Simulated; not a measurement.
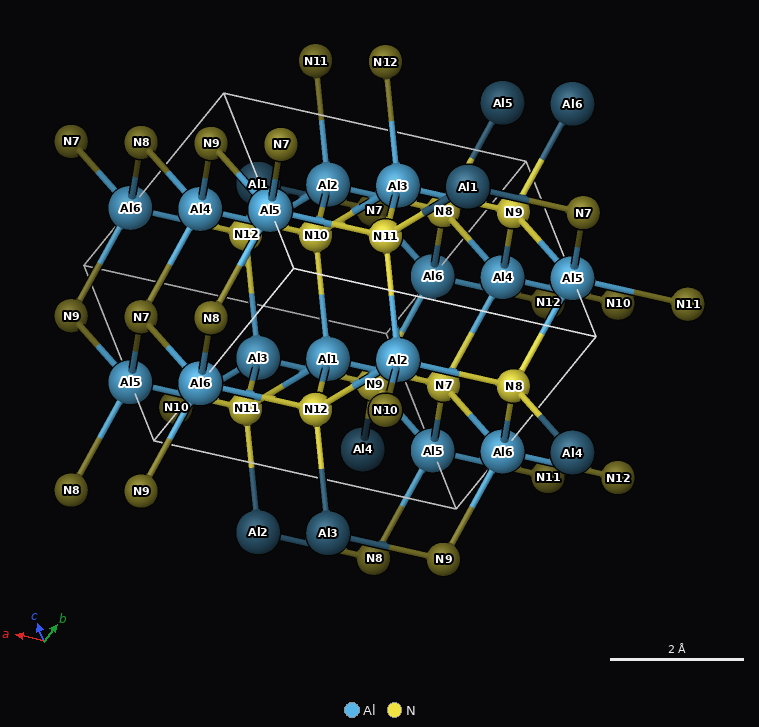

The structure (ball-and-stick view of the cell of the calculation, seen at an oblique angle; neighbours outside the cell are drawn fainter; atoms are numbered from 1 in the order of the input). An atom can appear more than once, as a periodic image. Near neighbours in the periodic cell (some may lie outside the picture): Al has 4 N at 1.89 to 1.90 Å; N has 4 Al at 1.89 to 1.90 Å.

## Single-point calculation, with input and output: AlN

System: AlN (12 atoms in the cell).
Method: DFT r2SCAN, scalar-relativistic, plane waves, PAW, no spin polarisation.

The structure derives from a Materials Project entry. It belongs to a series of runs on one base structure; here: band edges sought over the zone. Figures and captions count atoms from 1; the log counts them from 0 in places.

Input file
```yaml
crystal:
  lattice:
    - [0.0, 0.0, -4.9785739302]
    - [-4.6600455781, -2.6904785689, 0.0]
    - [0.0, 5.3809571379, 0.0]
  atoms:
    - { symbol: Al, position: [0.5007950082, 0.3333333333, 0.3333333333] }
    - { symbol: Al, position: [0.5007950082, 0.6666666667, 1.0] }
    - { symbol: Al, position: [0.5007950082, 1.0, 0.6666666667] }
    - { symbol: Al, position: [0.0007950082, 0.6666666667, 0.6666666667] }
    - { symbol: Al, position: [0.0007950082, 1.0, 0.3333333333] }
    - { symbol: Al, position: [0.0007950082, 0.3333333333, 1.0] }
    - { symbol: "N", position: [0.1192049918, 0.3333333333, 0.3333333333] }
    - { symbol: "N", position: [0.1192049918, 0.6666666667, 1.0] }
    - { symbol: "N", position: [0.1192049918, 1.0, 0.6666666667] }
    - { symbol: "N", position: [0.6192049918, 0.6666666667, 0.6666666667] }
    - { symbol: "N", position: [0.6192049918, 1.0, 0.3333333333] }
    - { symbol: "N", position: [0.6192049918, 0.3333333333, 1.0] }
basis:
  ecutwfc: 500
kpoints:
  mp_grid: { grid: [6, 6, 6] }
  band_path: { path: [VBM, CBM], npoints: 2 }
hamiltonian:
  xc: r2scan
scf:
  occupations: { method: gaussian, width: 0.02 }
output:
  forces: true
  stress: true
  eigenvalues: true
checkpoint:
  read: start.run
  write: ck
  compress: false
  write_wavefunctions: false
  write_every: 100000
```

Hardware: 2 threads of Oxide Virtual Turin-like (Zen 5), 32 GiB of memory available, shared host.

Command:
```bash
dft run input.yaml --threads 2 --pin off --max-ram 5120MiB --backend cpu --events-out ev --progress --plain --runs-dir out
```

The program's output
```
Engine: dft, x86_64-unknown-linux-gnu
Pseudopotentials: kind: paw
Pseudopotential: Al, paw, valence charge 3, recommended cutoff 500 eV (meta_gga), Al.paw
Pseudopotential: N, paw, valence charge 5, recommended cutoff 500 eV (meta_gga), N.paw
Functional definition: r2SCAN
  parameter k0 = 0.174
  parameter k1 = 0.065
  parameter a1 = 4.9479
  exchange = r2scan_x(k0 = k0, k1 = k1, a1 = a1)
  correlation = r2scan_c
Crystal: 12 atoms, lattice volume = 124.840 Å³
Basis set: ecut = 500 eV, 3199 PW (Γ), exchange–correlation on 160×160×160 points (64 copies of the dense FFT grid, shifted against one another)
Bands: 36, of which v1, the nominal top of the filled ones, is band 24 counted from 1 (23 counted from 0)
Symmetry: 36 space group operations
Space group: P63mc (ITA 186), of the structure as read, at distance tolerance 5.0e-5 Å
k-points: 28 of 216 (time reversal used)
Non-local potential: Al, projectors of the file, l = 0: 2, l = 1: 2, l = 2: 1
Non-local potential: N, projectors of the file, l = 0: 2, l = 1: 2, l = 2: 1
PAW form: soft (Blöchl's): semilocal exchange-correlation on the pseudo side does not see the compensation charge
PAW frozen core: Al, regenerated for the run's functional (the file was generated under x = pbe(κ = 0.804, μ = 0.2195149727645171), c = pbe(β = 0.06672455060314922))
PAW frozen core: N, regenerated for the run's functional (the file was generated under x = pbe(κ = 0.804, μ = 0.2195149727645171), c = pbe(β = 0.06672455060314922))
PAW one-centre angular grid: Al, 302 points (default); XC on 160 Gauss nodes
PAW one-centre angular grid: N, 302 points (default); XC on 160 Gauss nodes
Initial density: read from a saved state, or passed on in memory by an earlier SCF of this step, an earlier step, the calling program or the single point that the run made first
Initial wavefunctions: pseudopotential atomic-orbital guess
Functional: x = r2scan, c = r2scan; τ floored in thin density (d = 2e-4 eV/Å³)
iter 1 solved again at ethr=2.02e-8 eV; its pass at ethr=3.10e-3 eV (dr2=9.69e-6 eV) is discarded
SCF iter   1: F=—  HF=-5570.911152 eV  |F-HF|=—  |Δ(HF+E_count)|=         —  Δρ=4.56e-7  dr2=2.86e-10  dr2_τ=3.57e-11  ethr=2.02e-8  ⟨swp⟩=3.5  Hψ=8035  notcnv=0
eigensolver tolerance schedule: the retry pair's looser diagonalisation over-reported the residual by 33868.20 of it (diagonalisation noise at 0.28 of the residual, at the tolerance the schedule requests for it); recorded, not acted on — ethr = c·dr2/N_el stays at c = 1.0e-1
preconditioner: auto → Resta (q_TF=auto, 2.327 Å⁻¹)  ε∞=3.6  [insulator: Δε(μ)=4.880 eV  Ē_g=14.180 eV  σ=0.020 eV  W_gap=1.00  n_scr=20 (ndim 8)  ℏωp=23.0 eV  f_vac=0.000  D(μ)=0.00/eV (n_scr^D=0)  ε∞_Penn≈3.6]
SCF iter   2: F=-5570.911152 eV  HF=-5570.911152 eV  |F-HF|=3.46e-11  |Δ(HF+E_count)|=   6.75e-8  Δρ=3.34e-7  dr2=1.03e-10  dr2_τ=8.88e-12  ethr=1.00e-12  ⟨swp⟩=6.6  Hψ=3380  notcnv=0
SCF 1 converged in 2 iterations: F = -5570.911152 eV  dr2 = 1.03e-10
  greatest PAW one-centre occupation: 0.794 electrons in one spin orbital (limit 2), on the N atom at site 11 (counted from 0), in its partial waves of l = 0
NSCF: frozen V_eff on 28 k-points
NSCF: frozen V_eff on 28 k-points
NSCF: frozen V_eff on 28 k-points
NSCF: frozen V_eff on 5 k-points
NSCF: frozen V_eff on 3 k-points
NSCF: frozen V_eff on 3 k-points
NSCF: frozen V_eff on 3 k-points
NSCF: frozen V_eff on 3 k-points
NSCF: frozen V_eff on 3 k-points
NSCF: frozen V_eff on 3 k-points
SCF converged after 2 iterations
Free energy (F): -5570.911152 eV
Harris-Foulkes:  -5570.911152 eV  (|F-HF|=3.46e-11)
Internal energy: -5570.911152 eV  (E = F + TS)
E sigma→0 (E₀):  -5570.911152 eV
Fermi energy:    9.368373 eV
--- Per-component energies (eV) ---
  E_band       = 69.439175
  E_kinetic    = 964.101142
  E_local      = -1346.102111  (includes V_loc(G=0)·N_el)
  E_nonlocal   = 325.567870
  E_hartree    = 472.052633
  E_xc         = -593.473313
  E_vxc        = -715.467589  (∫ρ·V_xc dr)
  E_paw        = -3614.807417  (= ΣΔE_a)
  E_vpaw       = -141.174687  (= ΣTr[D̂ρ^β])
  E_aug_tail   = 0.000114  (compensation charges beyond the density's cutoff)
  E_vtau       = 38.409174  (kinetic-family band-sum trace: ∫τ·v_τ [+ j·A + Jᵃ·Aᵃ] dr)
  E_ewald      = -1777.712035
  E_core_change = -0.538036  (= ΣΔE_core)
  E_smearing   = -0.000000  (= −TS)
  E_closure    = 0.000000  (closes the sum)
  Σ components = -5570.911152   (vs F -5570.911152, Δ=0.00e0)
--- Forces (eV/Å), atoms counted from 1 ---
  atom   1  Al     0.00000000    -0.00000000    -0.00136521
  atom   2  Al     0.00000000    -0.00000000    -0.00136521
  atom   3  Al     0.00000000    -0.00000000    -0.00136521
  atom   4  Al    -0.00000000     0.00000000    -0.00136521
  atom   5  Al    -0.00000000     0.00000000    -0.00136521
  atom   6  Al    -0.00000000     0.00000000    -0.00136521
  atom   7  N      0.00000000    -0.00000000     0.00122643
  atom   8  N      0.00000000    -0.00000000     0.00122643
  atom   9  N      0.00000000     0.00000000     0.00122643
  atom  10  N     -0.00000000    -0.00000000     0.00122643
  atom  11  N     -0.00000000     0.00000000     0.00122643
  atom  12  N     -0.00000000    -0.00000000     0.00122643
  max |Σ_I F_I| component: 8.33e-4 eV/Å
--- Stress (GPa, compression-positive) ---
        0.001097       0.000000       0.000000
        0.000000       0.001097      -0.000000
       -0.000000      -0.000000       0.006873
  P = ⅓ Tr σ = 0.0030 GPa (0.030 kbar)
--- Band table (eV; the first three rows and the last of 28) ---
  k-point 0: bands = ["-9.0530", "-6.9388", "-6.5890", "-6.5890", "-6.5890", "-6.5890", "0.8597", "2.0405", "2.0405", "3.1308", "3.1308", "3.1308", "3.1308", "4.4080", "4.4080", "4.5195", "4.5195", "4.5195", "4.5195", "6.0432", "6.0432", "6.7057", "6.7057", "6.9284", "11.8084", "12.6237", "12.6237", "14.4555", "16.0784", "16.0784", "17.4958", "17.4958", "17.4958", "17.4958", "18.5289", "18.9814"]
  k-point 1: bands = ["-8.9346", "-6.9449", "-6.8728", "-6.8405", "-6.4429", "-6.3946", "1.0031", "1.8398", "2.0786", "2.8550", "3.0563", "3.4676", "3.6708", "3.7891", "3.9982", "4.7760", "4.8730", "4.9865", "5.1522", "5.5449", "5.7995", "6.2541", "6.6635", "6.8757", "12.3483", "12.8718", "12.9347", "14.9450", "15.4860", "15.7794", "17.0140", "17.0263", "17.6718", "17.7855", "17.9843", "18.1838"]
  k-point 2: bands = ["-8.5942", "-7.4852", "-7.0383", "-6.6990", "-6.4209", "-6.3588", "1.4230", "1.5322", "2.5505", "2.8082", "2.8951", "2.9391", "3.6571", "4.3314", "4.4628", "4.5108", "4.7228", "5.1192", "5.4103", "5.7841", "5.7931", "5.7937", "6.4395", "6.6894", "13.2701", "13.4356", "13.8249", "14.1717", "15.2796", "15.9410", "16.2911", "16.4050", "16.7005", "16.9791", "17.5599", "18.0647"]
  k-point 27: bands = ["-7.1739", "-7.1739", "-7.1739", "-7.1739", "-7.1739", "-7.1739", "2.1131", "2.1131", "2.1131", "2.1131", "2.1131", "2.1131", "5.3397", "5.3397", "5.3397", "5.3397", "5.3397", "5.3397", "5.6376", "5.6376", "5.6376", "5.6376", "5.6376", "5.6376", "13.5593", "13.5593", "13.5593", "13.5593", "13.5593", "13.5593", "17.4199", "17.4199", "17.4199", "17.4199", "17.4199", "17.4199"]
```

Results in brief

| quantity | value |
| --- | --- |
| outcome | converged |
| space group (tolerance 0.01 Å) | P6₃mc (186) |
| electrons treated | 48 |
| free energy | −5570.9112 eV |
| Fermi energy | 9.368 eV |
| gap on the k-point mesh | 4.88 eV |
| gap on the band path | 4.88 eV |
| pressure | 0.00 GPa |
| largest force (length of the vector) | 0.001 eV/Å |
| wall time | 15 s (CPU time 29 s) |
| peak memory | 0.66 GiB |
